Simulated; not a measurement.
# Cd: single-point calculation

- system: Cd (Fd-3m, 2 atoms in the cell)
- method: DFT PBE, scalar-relativistic, plane waves, PAW, no spin polarisation

The structure derives from a Materials Project entry. It belongs to a series of runs on one base structure; here: 2 of 2 Li taken out, relaxed. Figures and captions count atoms from 1; the log counts them from 0 in places.

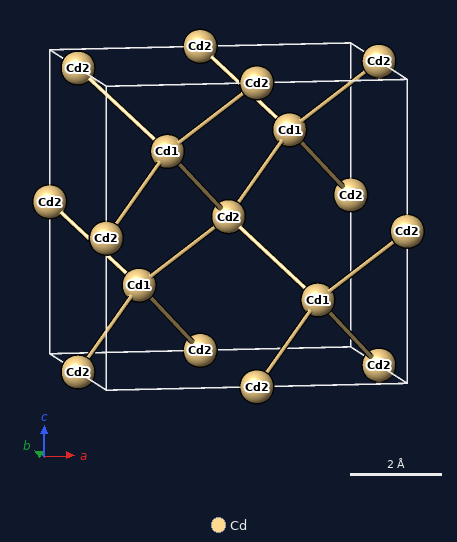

Figure 1. The structure (ball-and-stick view of the cell 4 times as large as that of the calculation, set on its symmetry axes, seen slightly off an axis; atoms are numbered from 1 in the order of the input). An atom can appear more than once, as a periodic image. Near neighbours in the periodic cell (some may lie outside the picture): Cd has 4 Cd at 2.92 Å.

Summary:

```tsv
quantity	value
outcome	converged
space group (tolerance 0.01 Å)	Fd-3m (227)
electrons treated	40
free energy	−16508.2408 eV
Fermi energy	6.699 eV
gap on the k-point mesh	none (metallic)
pressure	0.05 GPa
largest force (length of the vector)	under 0.001 eV/Å
hardware	2 threads of INTEL XEON PLATINUM @ 2.10GHz (Emerald Rapids), 24 GiB of memory available, shared host
wall time	0.53 s (CPU time 0.91 s)
peak memory	0.38 GiB
```

Input file:
```yaml
crystal:
  lattice:
    - [0.0, 3.3684554435, 3.3684554435]
    - [3.3684554435, 0.0, 3.3684554435]
    - [3.3684554435, 3.3684554435, 0.0]
  atoms:
    - { symbol: Cd, position: [0.75, 0.75, 0.75] }
    - { symbol: Cd, position: [0.5, 0.5, 0.5] }
basis:
  ecutwfc: 420
kpoints:
  mp_grid: { grid: [6, 6, 6] }
hamiltonian:
  xc: pbe
scf:
  occupations: { method: gaussian, width: 0.1 }
output:
  forces: true
  stress: true
  eigenvalues: true
```

Run as:
```bash
dft run input.yaml --threads 2 --pin off --max-ram 5120MiB --backend cpu --events-out ev --progress --plain --runs-dir out
```

The program's output:
```
Engine: dft, x86_64-unknown-linux-gnu
Pseudopotentials: kind: paw
Pseudopotential: Cd, paw, valence charge 20, recommended cutoff 420 eV (normal), Cd.paw
Functional definition: PBE
  parameter kappa = 0.804
  parameter beta = 0.06672455060314922
  exchange = pbe_x(kappa = kappa, mu = beta*pi^2/3)
  correlation = pbe_c(beta = beta)
Crystal: 2 atoms, lattice volume = 76.440 Å³
Basis set: ecut = 420 eV, 1459 PW (Γ), exchange–correlation on 64×64×64 points (8 copies of the dense FFT grid, shifted against one another)
Bands: 24, of which v1, the nominal top of the filled ones, is band 20 counted from 1 (19 counted from 0)
Symmetry: 48 space group operations
Space group: Fd-3m (ITA 227), of the structure as read, at distance tolerance 4.2e-5 Å
k-points: 16 of 216
Non-local potential: Cd, projectors of the file, l = 0: 3, l = 1: 2, l = 2: 2, l = 3: 1
PAW form: soft (Blöchl's): semilocal exchange-correlation on the pseudo side does not see the compensation charge
PAW one-centre angular grid: Cd, 590 points (default); XC on 64 Gauss nodes
Initial density: superposition of atomic densities (neutral atoms: chi_scale 0, normalization atom), corrected by the library's trained network
Initial wavefunctions: pseudopotential atomic-orbital guess
Functional: x = pbe(κ = 0.804, μ = 0.2195149727645171), c = pbe(β = 0.06672455060314922)
SCF iter   1: F=—  HF=-16508.239786 eV  |F-HF|=—  |Δ(HF+E_count)|=         —  Δρ=5.25e-4  dr2=1.31e-4  ethr=1.77e-3  ⟨swp⟩=5.4  Hψ=1529  notcnv=0
preconditioner: auto → LDOS  [insulator: Δε(μ)=0.282 eV  Ē_g=11.183 eV  σ=0.100 eV  W_gap=0.63  n_scr=14 (ndim 8)  ℏωp=20.8 eV  f_vac=0.263  D(μ)=1.20/eV (n_scr^D=8)  ε∞_Penn≈4.5  β→1.0]
SCF iter   2: F=—  HF=-16508.240780 eV  |F-HF|=—  |Δ(HF+E_count)|=   9.94e-4  Δρ=4.11e-4  dr2=1.06e-4  ethr=3.28e-7  ⟨swp⟩=2.7  Hψ=845  notcnv=0
SCF iter   3: F=—  HF=-16508.240760 eV  |F-HF|=—  |Δ(HF+E_count)|=   2.03e-5  Δρ=1.28e-4  dr2=8.79e-6  ethr=2.65e-7  ⟨swp⟩=2.0  Hψ=636  notcnv=0
SCF iter   4: F=—  HF=-16508.240753 eV  |F-HF|=—  |Δ(HF+E_count)|=   6.27e-6  Δρ=2.24e-5  dr2=6.53e-7  ethr=2.20e-8  ⟨swp⟩=2.1  Hψ=582  notcnv=0
iter 5 did not close the SCF: its close was put off for the readings that it lacked (scf_convergence_deferred on its scf_iter line)
SCF iter   5: F=-16508.240755 eV  HF=-16508.240755 eV  |F-HF|=3.38e-8  |Δ(HF+E_count)|=   1.06e-6  Δρ=6.34e-6  dr2=5.21e-8  ethr=1.63e-9  ⟨swp⟩=2.1  Hψ=457  notcnv=0
SCF iter   6: F=-16508.240755 eV  HF=-16508.240755 eV  |F-HF|=1.34e-9  |Δ(HF+E_count)|=   4.17e-8  Δρ=1.04e-6  dr2=9.59e-10  ethr=1.30e-10  ⟨swp⟩=2.6  Hψ=1425  notcnv=0
SCF 1 converged in 6 iterations: F = -16508.240755 eV  dr2 = 9.59e-10
  greatest PAW one-centre occupation: 1.000 electrons in one spin orbital (limit 2), on the Cd atom at site 1 (counted from 0), in its partial waves of l = 0
SCF converged after 6 iterations
Free energy (F): -16508.240755 eV
Harris-Foulkes:  -16508.240755 eV  (|F-HF|=1.34e-9)
Internal energy: -16508.234729 eV  (E = F + TS)
E sigma→0 (E₀):  -16508.237742 eV
Entropy (-TS):   -0.006026 eV (-3.013 meV/atom)
Fermi energy:    6.698783 eV
--- Per-component energies (eV) ---
  E_band       = -1096.600827
  E_kinetic    = 1009.586394
  E_local      = -8267.314444  (includes V_loc(G=0)·N_el)
  E_nonlocal   = 63.423475
  E_hartree    = 3808.840671
  E_xc         = -352.565212
  E_vxc        = -441.853240  (∫ρ·V_xc dr)
  E_paw        = -8164.653725  (= ΣΔE_a)
  E_vpaw       = -1078.126803  (= ΣTr[D̂ρ^β])
  E_aug_tail   = 0.000027  (compensation charges beyond the density's cutoff)
  E_ewald      = -4605.551915
  E_smearing   = -0.006026  (= −TS)
  E_closure    = -0.000000  (closes the sum)
  Σ components = -16508.240755   (vs F -16508.240755, Δ=0.00e0)
--- Forces (eV/Å), atoms counted from 1 ---
  atom   1  Cd    -0.00000000    -0.00000000     0.00000000
  atom   2  Cd     0.00000000    -0.00000000     0.00000000
  max |Σ_I F_I| component: 4.63e-17 eV/Å
--- Stress (GPa, compression-positive) ---
        0.050644       0.000000      -0.000000
        0.000000       0.050644       0.000000
        0.000000       0.000000       0.050644
  P = ⅓ Tr σ = 0.0506 GPa (0.506 kbar)
--- Band table (eV; the first three rows and the last of 16) ---
  k-point 0: bands = ["-96.1543", "-96.1487", "-57.2161", "-57.2161", "-57.2161", "-57.1901", "-57.1901", "-57.1901", "-2.4045", "-2.4045", "-2.4045", "-2.3548", "-2.3548", "-1.7497", "-1.7497", "-1.7497", "-1.6156", "-1.6156", "0.4550", "10.8125", "10.8125", "10.8125", "11.2186", "12.0222"]
  k-point 1: bands = ["-96.1541", "-96.1489", "-57.2166", "-57.2166", "-57.2155", "-57.1907", "-57.1896", "-57.1896", "-2.4473", "-2.4473", "-2.3986", "-2.2912", "-2.2912", "-1.7788", "-1.7740", "-1.7740", "-1.5984", "-1.5984", "0.7485", "8.2258", "10.1850", "10.1850", "11.1960", "12.7059"]
  k-point 2: bands = ["-96.1534", "-96.1496", "-57.2175", "-57.2175", "-57.2141", "-57.1922", "-57.1887", "-57.1887", "-2.4645", "-2.4645", "-2.3875", "-2.2452", "-2.2452", "-1.8361", "-1.7892", "-1.7892", "-1.5841", "-1.5841", "1.5909", "5.6928", "9.5385", "9.5385", "10.8021", "12.9218"]
  k-point 15: bands = ["-96.1515", "-96.1515", "-57.2198", "-57.2198", "-57.2031", "-57.2031", "-57.1865", "-57.1865", "-2.5249", "-2.5249", "-2.2411", "-2.2411", "-2.0028", "-2.0028", "-1.9042", "-1.9042", "-1.5030", "-1.5030", "3.8924", "3.8924", "6.9580", "6.9580", "11.9099", "11.9099"]
```

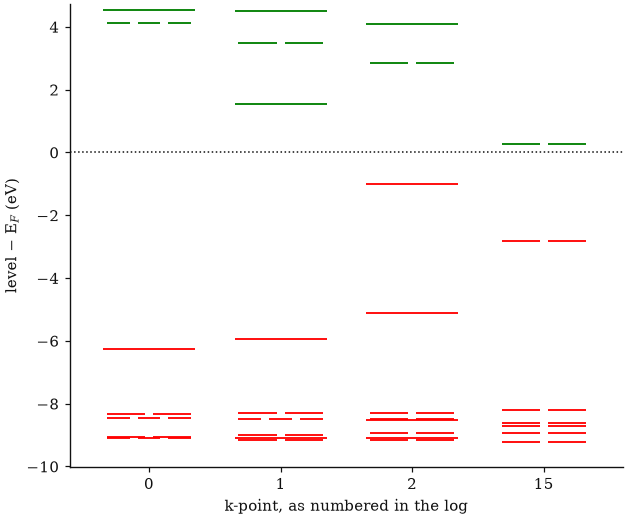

Figure 2. Kohn–Sham levels near the Fermi level (dotted) at the few k-points that the log prints; levels within 0.02 eV of each other stand side by side. The system is metallic on the full mesh.
